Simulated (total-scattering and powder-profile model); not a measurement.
# Mn₃O₄: G(r) from the crystal structure

Hausmannite (Mn₃O₄) (space group I4₁/amd, No. 141), with a = 5.765 Å and c = 9.442 Å. Total scattering of X-rays by this structure would give the G(r) below, computed and cut at Q = 22 Å⁻¹.

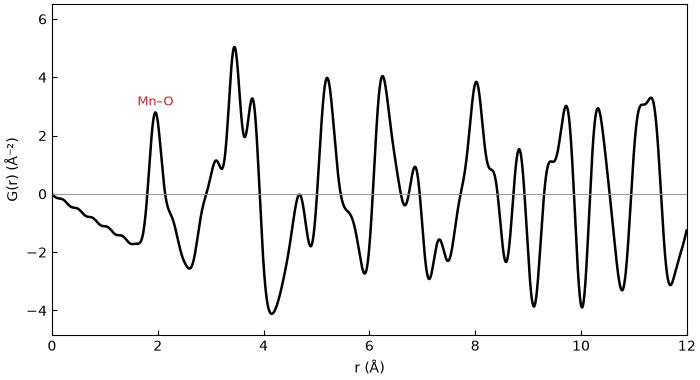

Mn–O pairs make the first peak, at 1.96 Å. In the structure Mn has on average four O neighbours at 1.93 to 2.04 Å. Mn–O pairs at 2.28 Å lie under the same peak or beside it. Next come O–O pairs at 2.56 Å. Below the first distance there are no pairs, so G(r) falls along −4πρ₀r, here with ρ₀ = 0.089 atoms/Å³; the ripples on that line and between the peaks come from the cut at Q = 22 Å⁻¹. With X-rays a pair counts by the product of its electrons: Mn–Mn weighs 10 times as much as O–O.

| pair | distance (Å) | neighbours per first atom |
| --- | --- | --- |
| Mn–O | 1.93 to 2.04 | 4 |
| Mn–O | 2.28 | 1.3 |
| O–O | 2.56 | 1 |
| O–O | 2.84 to 2.89 | 4 |
| Mn–Mn | 2.88 | 1.3 |
| Mn–Mn | 3.12 | 2.7 |
| O–O | 3.13 to 3.20 | 5 |
